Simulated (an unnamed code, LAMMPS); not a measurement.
**Amorphous carbon (174 atoms): cost and accuracy of settings**

Aim: see how far forces, energy and pressure of amorphous carbon (174 atoms) move when the settings change, and what each change costs. A setting counts as converged where the r.m.s. difference of forces stays under 1 % of the r.m.s. force.

Method: Kohn-Sham DFT, PBE, PAW (set soft_2), plane waves, in the unnamed code.

## Step 1: The starting structure

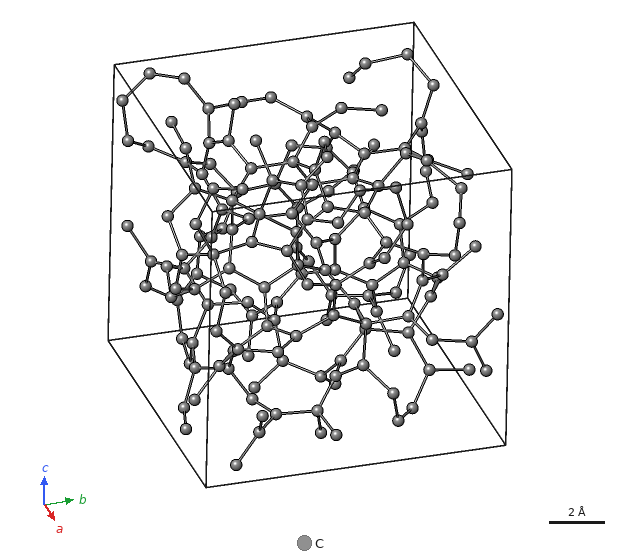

The cell as given, slightly off an axis (carbon grey). Some periodic images of atoms are drawn too.

The cell holds 174 atoms: 174 C. Cell: a = 11.515 Å, b = 11.515 Å, c = 11.515 Å, α = 90.0°, β = 90.0°, γ = 90.0°. 174 atoms (174 C) placed at random at 2.27 g/cm³, melted at 5500 K for 10 ps at fixed volume with the Tersoff potential (Tersoff, Phys. Rev. B 39, 5566 (1989)). Quenched from 5500 K to 100 K at 120 K/ps and fixed volume, held 5 ps.

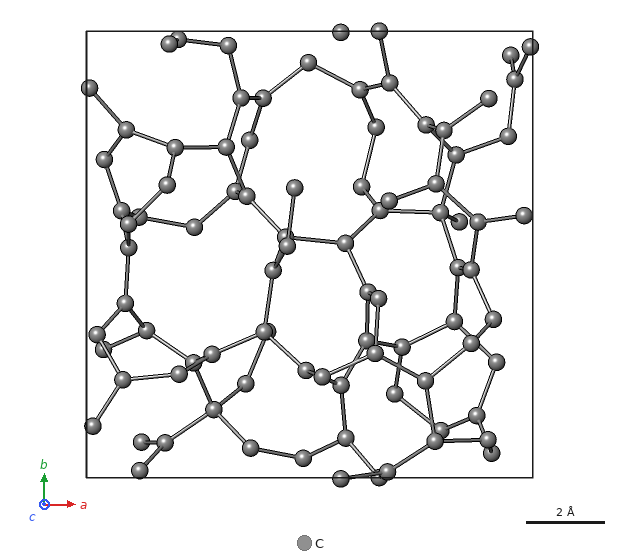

A slice 6 Å thick through the middle of the cell. Bonds to atoms that aren't drawn are left out.

Limits known from the start: The quench rate of 120 K/ps is many orders above laboratory rates, so the cell is likely richer in defects and strain than a real sample. The starting topology of bonds comes from the classical model, and needn't be the one that DFT or experiment would give. Sampling is at Γ alone, for a cell whose shortest periodic width is 12 Å.

## Step 2: Making the structure

A classical potential supplies the starting structure, since it reaches far longer times than DFT.

This step: classical MD, Tersoff potential (Tersoff, Phys. Rev. B 39, 5566 (1989)) (LAMMPS 22 Jul 2025 - Update 4).

File in.lmp:

```
# melt-quench of C174
units metal
atom_style atomic
boundary p p p
region box block 0 11.5149 0 11.5149 0 11.5149
create_box 1 box
mass 1 12.0110   # C
create_atoms 1 random 174 231578 NULL overlap 1.49 maxtry 2000
pair_style tersoff
pair_coeff * * SiCGe.tersoff C
neigh_modify delay 0 every 1 check yes
thermo_style custom step time temp pe press density
thermo_modify norm yes
timestep 0.0005
thermo 100
min_style cg
minimize 1e-4 1e-4 200 2000
reset_timestep 0
velocity all create 5500 231579 mom yes dist gaussian
fix lim all nve/limit 0.05
fix lan all langevin 5500 5500 0.05 231580 zero yes
thermo 500
run 1000 post no
unfix lim
unfix lan
thermo 3333
fix md all nvt temp 5500 5500 0.05
run 20000 post no
unfix md
thermo 9000
fix md all nvt temp 5500 100 0.05
run 90000 post no
unfix md
thermo 5000
fix md all nvt temp 100 100 0.05
run 10000 post no
unfix md
write_dump all custom glass.dump id type xs ys zs modify sort id
```

Run with:

```console
$ lmp -in in.lmp -log none -nocite
```

Numbers of over 12 decimals in the logs are rounded to 6 here.

What it wrote:

```text
LAMMPS (22 Jul 2025 - Update 4)
Created orthogonal box = (0 0 0) to (11.5149 11.5149 11.5149)
Created 174 atoms
   Step          Time           Temp          PotEng         Press         Density
         0   0              0             -2.8341828     -202260.32      2.2729871
        49   0.0245         0             -5.5830502     -42517.75       2.2729871
Minimization stats:
  Stopping criterion = energy tolerance
  Energy initial, next-to-last, final =
      -2.8341827719408  -5.58263498359321  -5.58305015590964
  Force two-norm initial, final = 142.18917 22.625265
  Iterations, force evaluations = 49 80
   Step          Time           Temp          PotEng         Press         Density
         0   0              5500          -5.5830502      43524.551      2.2729871
       500   0.25           5777.8247     -5.5587886      31587.764      2.2729871
[... 5 lines left out ...]
      6666   3.333          5848.8842     -6.0022966      21064.912      2.2729871
      9999   4.9995         5465.953      -5.993835       63022.299      2.2729871
     13332   6.666          5172.6817     -5.8965654      32210.418      2.2729871
     16665   8.3325         5686.3879     -5.964321      -2777.5597      2.2729871
     19998   9.999          5402.5029     -5.9749666      99244.942      2.2729871
[... 1 line left out ...]
   Step          Time           Temp          PotEng         Press         Density
[... 12 lines left out ...]
   Step          Time           Temp          PotEng         Press         Density
    111000   55.5           103.79601     -6.9242737     -120222.25      2.2729871
    115000   57.5           92.204345     -6.9255467     -117812.1       2.2729871
    120000   60             95.689227     -6.9251524     -112932.8       2.2729871
    121000   60.5           109.17066     -6.9243167     -119144.92      2.2729871
```

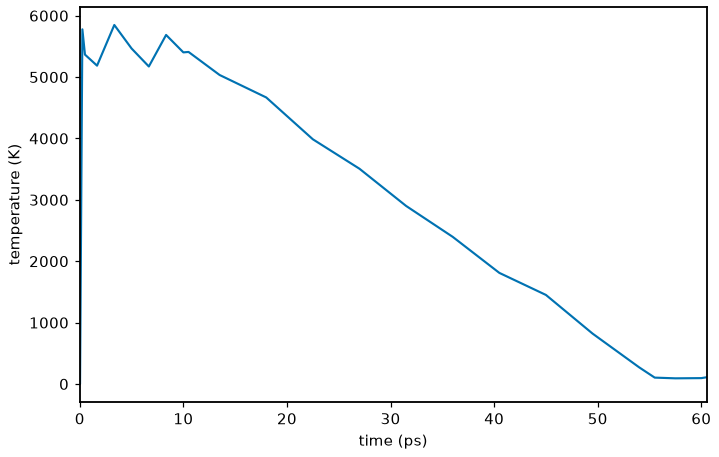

Temperature, plotted against time.

## Step 3: Plane-wave single point

This run is the reference for what follows, at a cutoff of 420 eV.

File input.yaml:

```yaml
crystal:
  lattice:
    - [11.5149, 0.0, 0.0]
    - [0.0, 11.5149, 0.0]
    - [0.0, 0.0, 11.5149]
  atoms:
    - { symbol: C, position: [0.03825, 0.2873, 0.35423] }
    - { symbol: C, position: [0.77228, 0.37355, 0.91708] }
    - { symbol: C, position: [0.18568, 0.97154, 0.70795] }
    - { symbol: C, position: [0.51714, 0.11799, 0.1588] }
    - { symbol: C, position: [0.23988, 0.2574, 0.46292] }
    - { symbol: C, position: [0.31313, 0.74076, 0.5331] }
    - { symbol: C, position: [0.70695, 0.29265, 0.38454] }
    - { symbol: C, position: [0.862, 0.30088, 0.73865] }
    - { symbol: C, position: [0.5802, 0.52504, 0.48449] }
    - { symbol: C, position: [0.24346, 0.38803, 0.01488] }
    - { symbol: C, position: [0.71734, 0.83466, 0.14802] }
    - { symbol: C, position: [0.13667, 0.93402, 0.96761] }
    - { symbol: C, position: [0.1287, 0.18466, 0.18738] }
    - { symbol: C, position: [0.05286, 0.64746, 0.21573] }
    - { symbol: C, position: [0.95299, 0.44817, 0.09704] }
    - { symbol: C, position: [0.4499, 0.51894, 0.72518] }
    - { symbol: C, position: [0.49197, 0.24038, 0.62866] }
    - { symbol: C, position: [0.9161, 0.85733, 0.783] }
    - { symbol: C, position: [0.00395, 0.11814, 0.95227] }
    - { symbol: C, position: [0.35916, 0.63058, 0.46299] }
    - { symbol: C, position: [0.79296, 0.5938, 0.39255] }
    - { symbol: C, position: [0.6379, 0.56424, 0.18086] }
    - { symbol: C, position: [0.65594, 0.00038, 0.53751] }
    - { symbol: C, position: [0.3983, 0.32682, 0.60376] }
    - { symbol: C, position: [0.46642, 0.64919, 0.73765] }
    - { symbol: C, position: [0.78882, 0.01768, 0.84031] }
    - { symbol: C, position: [0.41817, 0.46435, 0.61266] }
    - { symbol: C, position: [0.28267, 0.93599, 0.79459] }
    - { symbol: C, position: [0.12334, 0.07983, 0.25056] }
    - { symbol: C, position: [0.11779, 0.58375, 0.31106] }
    - { symbol: C, position: [0.94476, 0.76471, 0.3893] }
    - { symbol: C, position: [0.28131, 0.27647, 0.58258] }
    [... 136 atom lines left out ...]
    - { symbol: C, position: [0.97209, 0.66405, 0.83774] }
    - { symbol: C, position: [0.83525, 0.57311, 0.26825] }
    - { symbol: C, position: [0.88137, 0.13975, 0.99742] }
    - { symbol: C, position: [0.17613, 0.0782, 0.36865] }
    - { symbol: C, position: [0.81414, 0.89521, 0.84867] }
    - { symbol: C, position: [0.19888, 0.73934, 0.60118] }
kpoints:
  mp_grid: { grid: [1, 1, 1] }
hamiltonian:
  xc: pbe
scf:
  occupations: { method: fermi_dirac, width: 0.025 }
output:
  forces: true
  stress: true
  populations: intrinsic
  dos:
    method: { smearing: { sigma: 0.1 } }
    de: 0.1
    projected: { site_lists: { C: [C] } }
  eigenvalues: true
  write_density: true
  write_potential: true
  volumetric_format: npy
```

Run with:

```console
$ dft run input.yaml --threads 4 --pin off --max-ram 8192MiB --backend cpu --events-out ev --progress --plain --runs-dir out
```

What it wrote:

```text
Engine: dft, aarch64-unknown-linux-gnu
Pseudopotentials: kind: paw
Pseudopotential: C, paw, valence charge 4, recommended cutoff 420 eV (normal), C.paw
[... 5 lines on functional and potentials left out ...]
Crystal: 174 atoms, lattice volume = 1526.794 Å³
Basis set: ecut = 420 eV, 29855 PW (Γ), exchange–correlation on 160×160×160 points (8 copies of the dense FFT grid, shifted against one another)
Bands: 522, of which v1, the nominal top of the filled ones, is band 348 counted from 1 (347 counted from 0)
Symmetry: 1 space group operations
Space group: P1 (ITA 1), of the structure as read, at distance tolerance 1.2e-4 Å
k-points: 1
[... 3 lines on functional and potentials left out ...]
Initial density: superposition of atomic densities (neutral atoms: chi_scale 0, normalization atom), corrected by the library's trained network
Initial wavefunctions: pseudopotential atomic-orbital guess
Functional: x = pbe(κ = 0.804, μ = 0.219515), c = pbe(β = 0.066725)
SCF iter   1: F=—  HF=-43476.774526 eV  |F-HF|=—  |Δ(HF+E_count)|=         —  Δρ=1.60e-2  dr2=8.42e0  ethr=1.77e-3  ⟨swp⟩=6.0  Hψ=2222  notcnv=0  defer=92
preconditioner: auto → LDOS  [metal: Δε(μ)=0.019 eV  Ē_g=13.501 eV  σ=0.025 eV  W_gap=0.19  n_scr=364 (ndim 8)  ℏωp=25.1 eV  f_vac=0.029  D(μ)=60.95/eV (n_scr^D=484)  β→1.0]
SCF iter   2: F=—  HF=-43476.002079 eV  |F-HF|=—  |Δ(HF+E_count)|=   7.72e-1  Δρ=7.33e-3  dr2=1.16e0  ethr=1.21e-3  ⟨swp⟩=3.0  Hψ=828  notcnv=0  defer=152
SCF iter   3: F=—  HF=-43475.877622 eV  |F-HF|=—  |Δ(HF+E_count)|=   1.24e-1  Δρ=2.99e-3  dr2=2.80e-1  ethr=1.67e-4  ⟨swp⟩=4.0  Hψ=647  notcnv=0  defer=152
SCF iter   4: F=—  HF=-43475.852966 eV  |F-HF|=—  |Δ(HF+E_count)|=   2.47e-2  Δρ=1.35e-3  dr2=5.97e-2  ethr=4.02e-5  ⟨swp⟩=2.0  Hψ=460  notcnv=0  defer=152
SCF iter   5: F=—  HF=-43475.847997 eV  |F-HF|=—  |Δ(HF+E_count)|=   4.97e-3  Δρ=6.31e-4  dr2=1.10e-2  ethr=8.57e-6  ⟨swp⟩=2.0  Hψ=423  notcnv=0  defer=152
SCF iter   6: F=—  HF=-43475.847082 eV  |F-HF|=—  |Δ(HF+E_count)|=   9.14e-4  Δρ=2.79e-4  dr2=2.11e-3  ethr=1.59e-6  ⟨swp⟩=2.0  Hψ=609  notcnv=0  defer=152
SCF iter   7: F=—  HF=-43475.846893 eV  |F-HF|=—  |Δ(HF+E_count)|=   1.89e-4  Δρ=1.26e-4  dr2=3.99e-4  ethr=3.03e-7  ⟨swp⟩=2.0  Hψ=410  notcnv=0  defer=152
SCF iter   8: F=—  HF=-43475.846933 eV  |F-HF|=—  |Δ(HF+E_count)|=   3.99e-5  Δρ=5.90e-5  dr2=8.98e-5  ethr=5.74e-8  ⟨swp⟩=3.0  Hψ=725  notcnv=0  defer=152
SCF iter   9: F=—  HF=-43475.847323 eV  |F-HF|=—  |Δ(HF+E_count)|=   3.90e-4  Δρ=3.33e-5  dr2=3.01e-5  ethr=1.29e-8  ⟨swp⟩=1.0  Hψ=522  notcnv=0  defer=152
SCF iter  10: F=—  HF=-43475.847321 eV  |F-HF|=—  |Δ(HF+E_count)|=   2.13e-6  Δρ=1.67e-5  dr2=7.67e-6  ethr=4.33e-9  ⟨swp⟩=2.0  Hψ=607  notcnv=0  defer=152
SCF iter  11: F=—  HF=-43475.847320 eV  |F-HF|=—  |Δ(HF+E_count)|=   4.42e-7  Δρ=8.20e-6  dr2=1.72e-6  ethr=1.10e-9  ⟨swp⟩=2.0  Hψ=640  notcnv=0  defer=152
SCF iter  12: F=—  HF=-43475.847320 eV  |F-HF|=—  |Δ(HF+E_count)|=   1.20e-7  Δρ=4.49e-6  dr2=4.81e-7  ethr=2.47e-10  ⟨swp⟩=2.0  Hψ=663  notcnv=0  defer=152
SCF iter  13: F=—  HF=-43475.847320 eV  |F-HF|=—  |Δ(HF+E_count)|=   2.79e-8  Δρ=2.47e-6  dr2=1.47e-7  ethr=6.92e-11  ⟨swp⟩=2.0  Hψ=412  notcnv=0  defer=152
SCF iter  14: F=-43475.847320 eV  HF=-43475.847320 eV  |F-HF|=3.69e-8  |Δ(HF+E_count)|=   1.08e-8  Δρ=1.33e-6  dr2=4.57e-8  ethr=1.44e-11  ⟨swp⟩=25.0  Hψ=4437  notcnv=0
SCF 1 converged in 14 iterations: F = -43475.847320 eV  dr2 = 4.57e-8
  greatest PAW one-centre occupation: 0.695 electrons in one spin orbital (limit 2), on the C atom at site 40 (counted from 0), in its partial waves of l = 0
SCF converged after 14 iterations
Free energy (F): -43475.847320 eV
Harris-Foulkes:  -43475.847320 eV  (|F-HF|=3.69e-8)
Internal energy: -43475.708489 eV  (E = F + TS)
E sigma→0 (E₀):  -43475.777905 eV
Entropy (-TS):   -0.138831 eV (-0.798 meV/atom)
Fermi energy:    7.039139 eV
--- Per-component energies (eV) ---
  E_band       = -929.738799
  E_kinetic    = 15196.154244
  E_local      = -24456.021036  (includes V_loc(G=0)·N_el)
  E_nonlocal   = 4633.352694
  E_hartree    = 7450.084490
  E_xc         = -8177.165147
  E_vxc        = -10117.779394  (∫ρ·V_xc dr)
  E_paw        = -17206.589692  (= ΣΔE_a)
  E_vpaw       = -1085.617645  (= ΣTr[D̂ρ^β])
  E_aug_tail   = 0.001217  (compensation charges beyond the density's cutoff)
  E_ewald      = -20915.525259
  E_smearing   = -0.138831  (= −TS)
  E_closure    = -0.000000  (closes the sum)
  Σ components = -43475.847320   (vs F -43475.847320, Δ=0.00e0)
--- Forces (eV/Å), atoms counted from 1 ---
  atom   1  C      1.24233851     0.72352890     1.57595032
  atom   2  C      1.35434925    -1.33541449    -1.43095373
  atom   3  C      0.92357127    -0.04854834     0.12122150
  atom   4  C     -2.34033517     0.87553647    -1.87599419
  atom   5  C     -2.11967715     2.40431235    -0.99283988
  atom   6  C     -1.24417181     0.20709108    -1.64824261
  atom   7  C      0.03523507    -0.45620102    -0.25236673
  atom   8  C     -1.99198367    -0.28765545     1.51040718
  atom   9  C     -0.78056648     1.31221433    -2.29471387
  atom  10  C      0.43527611    -0.17974098     1.47019410
  atom  11  C     -1.24108782    -1.74978180     1.57360140
  atom  12  C      0.40147596    -0.22341194    -0.24662680
  atom  13  C      0.50418960    -0.77528979    -2.25111185
  atom  14  C     -0.59388510    -0.88296789     0.09013175
[...]
atom 173  C     -2.18509160    -0.88500454     1.01787508
  atom 174  C      1.15425264    -1.16096322    -0.31880246
  max |Σ_I F_I| component: 2.81e-5 eV/Å
--- Stress (GPa, compression-positive) ---
      -23.133240      -0.453205      -1.004943
       -0.453205     -18.675680       2.543622
       -1.004942       2.543621     -21.535986
  P = ⅓ Tr σ = -21.1150 GPa (-211.150 kbar)
--- Band table (eV) ---
  k-point 0: bands = ["-12.7467", "-11.9672", "-11.9042", "-11.6747", [... 506 levels ...], "16.0262", "16.0618", "16.0822", "16.1232", "16.1446", "16.1775", "16.2386", "16.2766", "16.2855", "16.3094", "16.3870", "16.3951"]
--- intrinsic populations: 174 sites ---
  site symbol       q [e]
     0      C      3.9617
     1      C      3.9397
     2      C      4.0195
[...]
173      C      4.0180
  spilling = 0.000000 (of n_electrons = 696.000000)
```

Run time: 52 s. Hardware: 4 threads of Arm Neoverse V1, shared host; peak memory 2.3 GiB.

Reading the cycles: dr2 is the Hartree energy of the density residual (eV), the measure of convergence; HF is the Harris–Foulkes estimate of the energy, which meets the free energy F at convergence.

Read from the output:

```yaml
free_energy: -43475.8473 eV
free_energy_per_atom: -249.8612 eV/atom
scf_cycles: 14
pressure: -21.11 GPa
r_m_s_force_component: 1.42 eV/Å
longest_force: 5.435 eV/Å
fermi_energy: 7.039 eV
levels_partly_filled_by_over_2_per_cent: 6
```

The r.m.s. force component of 1.4 eV/Å and the pressure of -21 GPa set the scale for the differences below.

## Step 4: Functional LDA

LDA has no gradient correction and tends to overbind.

This step: Kohn-Sham DFT, LDA, PAW (set soft_2), plane waves (unnamed code).

input.yaml, the sections that differ from step 3:

```yaml
hamiltonian:
  xc: lda
output:
  forces: true
  stress: true
  populations: intrinsic
  dos:
    method: { smearing: { sigma: 0.08 } }
    de: 0.1
    projected: { site_lists: { C: [C] } }
  eigenvalues: true
# crystal, kpoints, scf: as in step 3
```

What it wrote:

```text
[...]
Crystal: 174 atoms, lattice volume = 1526.794 Å³
Basis set: ecut = 420 eV, 29855 PW (Γ)
Bands: 522, of which v1, the nominal top of the filled ones, is band 348 counted from 1 (347 counted from 0)
Symmetry: 1 space group operations
[...]
k-points: 1
[...]
SCF iter   1: F=—  HF=-42090.927771 eV  |F-HF|=—  |Δ(HF+E_count)|=         —  Δρ=1.67e-2  dr2=8.52e0  ethr=1.77e-3  ⟨swp⟩=6.0  Hψ=2110  notcnv=0  defer=141
[...]
SCF iter  13: F=—  HF=-42089.716920 eV  |F-HF|=—  |Δ(HF+E_count)|=   3.57e-8  Δρ=2.44e-6  dr2=1.43e-7  ethr=6.13e-11  ⟨swp⟩=2.0  Hψ=402  notcnv=0  defer=148
SCF iter  14: F=-42089.716920 eV  HF=-42089.716920 eV  |F-HF|=4.58e-8  |Δ(HF+E_count)|=   1.19e-8  Δρ=1.46e-6  dr2=5.41e-8  ethr=1.44e-11  ⟨swp⟩=22.0  Hψ=3062  notcnv=0
SCF 1 converged in 14 iterations: F = -42089.716920 eV  dr2 = 5.41e-8
[...]
SCF converged after 14 iterations
Free energy (F): -42089.716920 eV
[...]
Internal energy: -42089.577036 eV  (E = F + TS)
E sigma→0 (E₀):  -42089.646978 eV
Entropy (-TS):   -0.139884 eV (-0.804 meV/atom)
Fermi energy:    6.761069 eV
[...]
Σ components = -42089.716920   (vs F -42089.716920, Δ=0.00e0)
--- Forces (eV/Å), atoms counted from 1 ---
  atom   1  C      1.23295529     0.72714063     1.53061544
  atom   2  C      1.28898143    -1.27400293    -1.44595976
  atom   3  C      0.88450234     0.00514015     0.12808766
  atom   4  C     -2.25464375     1.02338578    -2.02405609
[...]
atom 174  C      1.12563707    -1.25602128    -0.36463226
  max |Σ_I F_I| component: 5.12e-5 eV/Å
--- Stress (GPa, compression-positive) ---
      -31.628811      -0.452557      -0.967629
       -0.452557     -27.017188       2.425724
       -0.967629       2.425725     -30.092974
  P = ⅓ Tr σ = -29.5797 GPa (-295.797 kbar)
--- Band table (eV) ---
[...]
--- intrinsic populations: 174 sites ---
  site symbol       q [e]
     0      C      3.9633
     1      C      3.9430
     2      C      4.0187
[...]
173      C      4.0176
  spilling = -0.000000 (of n_electrons = 696.000000)
```

Wall time 47 s (4 threads); peak memory 2.1 GiB; 3.1 min of CPU time.

Forces differ from the reference by 71 meV/Å r.m.s., 5.0 % of their size; the pressure by -8.5 GPa.

## Step 5: Dispersion D3(BJ)

Semilocal functionals miss long-range dispersion, so a term for it is added. Such a term doesn't depend on the density, so the levels stay.

This step: Kohn-Sham DFT, PBE+D3(BJ), PAW (set soft_2), plane waves (unnamed code).

Edit input.yaml of step 4 so:

```diff
@@ -10,3 +10,4 @@
 hamiltonian:
-  xc: lda
+  xc: pbe
+  dispersion: d3bj
 scf:
@@ -18,3 +19,3 @@
   dos:
-    method: { smearing: { sigma: 0.08 } }
+    method: { smearing: { sigma: 0.1 } }
     de: 0.1
```

What it wrote:

```text
[...]
Crystal: 174 atoms, lattice volume = 1526.794 Å³
Basis set: ecut = 420 eV, 29855 PW (Γ), exchange–correlation on 160×160×160 points (8 copies of the dense FFT grid, shifted against one another)
Bands: 522, of which v1, the nominal top of the filled ones, is band 348 counted from 1 (347 counted from 0)
Symmetry: 1 space group operations
[...]
k-points: 1
[...]
SCF iter   1: F=—  HF=-43504.787499 eV  |F-HF|=—  |Δ(HF+E_count)|=         —  Δρ=1.60e-2  dr2=8.42e0  ethr=1.77e-3  ⟨swp⟩=6.0  Hψ=2222  notcnv=0  defer=92
[...]
SCF iter  13: F=—  HF=-43503.860293 eV  |F-HF|=—  |Δ(HF+E_count)|=   2.79e-8  Δρ=2.47e-6  dr2=1.47e-7  ethr=6.92e-11  ⟨swp⟩=2.0  Hψ=412  notcnv=0  defer=152
SCF iter  14: F=-43503.860293 eV  HF=-43503.860293 eV  |F-HF|=3.69e-8  |Δ(HF+E_count)|=   1.08e-8  Δρ=1.34e-6  dr2=4.58e-8  ethr=1.44e-11  ⟨swp⟩=21.0  Hψ=3052  notcnv=0
SCF 1 converged in 14 iterations: F = -43503.860293 eV  dr2 = 4.58e-8
[...]
SCF converged after 14 iterations
Free energy (F): -43503.860293 eV
[...]
Internal energy: -43503.721462 eV  (E = F + TS)
E sigma→0 (E₀):  -43503.790878 eV
Entropy (-TS):   -0.138831 eV (-0.798 meV/atom)
Fermi energy:    7.039139 eV
[...]
Σ components = -43503.860293   (vs F -43503.860293, Δ=0.00e0)
--- Forces (eV/Å), atoms counted from 1 ---
  atom   1  C      1.24977216     0.73961135     1.60061896
  atom   2  C      1.46709507    -1.39971672    -1.56538185
  atom   3  C      0.91787949    -0.05361396     0.12401606
  atom   4  C     -2.35686141     0.85549927    -1.85479276
[...]
atom 174  C      1.15850997    -1.14087267    -0.31105945
  max |Σ_I F_I| component: 2.80e-5 eV/Å
--- Stress (GPa, compression-positive) ---
      -25.133729      -0.490999      -1.009728
       -0.490999     -20.717611       2.588616
       -1.009727       2.588616     -23.482239
  P = ⅓ Tr σ = -23.1112 GPa (-231.112 kbar)
--- Band table (eV) ---
[...]
--- intrinsic populations: 174 sites ---
  site symbol       q [e]
     0      C      3.9617
     1      C      3.9397
     2      C      4.0195
[...]
173      C      4.0180
  spilling = -0.000000 (of n_electrons = 696.000000)
```

Elapsed: 48 s, on 4 threads; peak memory 2.2 GiB.

Forces differ from the reference by 37 meV/Å r.m.s., 2.6 % of their size; the pressure by -2.0 GPa.

(Part 1 of 4 ends here.)

[Logs are printed without paths, hosts, clocks, repeated set-up lines and the standing remarks that a program may print on its own settings, such as how far it seeks lower states.]

[Hosts, paths, dates, database ids (printed as entryN), source tags and the programs' standing remarks are cut or masked in the printed files.]
